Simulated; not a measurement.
# Ru₂Si₃ seen along its three axes

Ru₂Si₃, orthorhombic, space group Pbcn (No. 60); a = 11.085 Å, b = 8.951 Å and c = 5.539 Å. Cell and atoms were relaxed with r²SCAN.

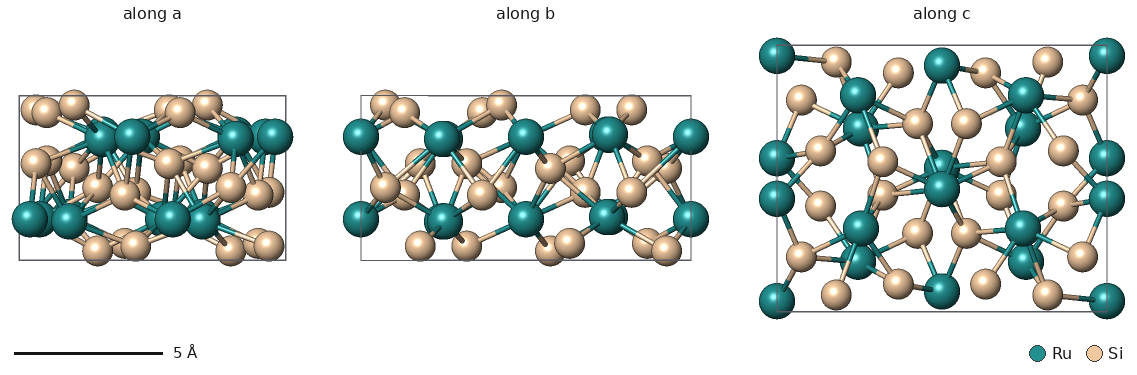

All three outlines are rectangles: b and c (8.95 by 5.54 Å) down a, a and c (11.08 by 5.54 Å) down b and a and b (11.08 by 8.95 Å) down c.

The run says nothing on whether this crystal structure is the stable one.

Cost of the run (cell relaxation, r2SCAN, Si3Ru2, 40 atoms, k-mesh 3×3×5, cutoff 500 eV): 1.9 min of wall time on 4 threads of Intel Xeon Platinum 8488C (Sapphire Rapids), shared host.
